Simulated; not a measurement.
# CuI: the dielectric function

Marshite (CuI), space group F4̄3m (No. 216), a = 6.063 Å. The response was computed with LDA, for independent particles, on a mesh of 10 × 10 × 10 k-points with the bands interpolated in between, with Gaussian lines of 0.17 eV full width.

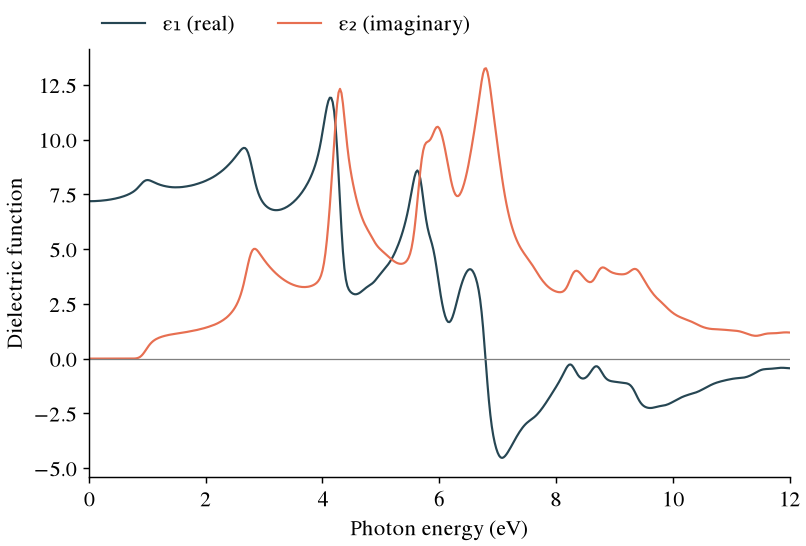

With the ions held still, the dielectric constant at zero frequency is 7.19; its root, 2.68, is the refractive index between the lattice vibrations and the gap. ε₂ is largest at 6.8 eV, where it reaches 13.3, with further clear peaks at 2.8, 4.3 and 6.0 eV. ε₁ turns negative at 6.8 eV. The smallest vertical gap is 0.94 eV; what little ε₂ shows below it comes from the line width.

Excitons are missing, so measured absorption is stronger near its onset. Local fields are left out too. Two errors of the gap work against each other: LDA as a rule makes it too small, and leaving out spin–orbit coupling, which is sizeable for I, as a rule makes it too large.

Cost of the run (SCF, optical response and bands, LDA, CuI, 2 atoms, k-mesh 6×6×6, cutoff 420 eV, dense mesh 10×10×10): 14 s of wall time on 4 threads of Arm Neoverse V1, shared host.
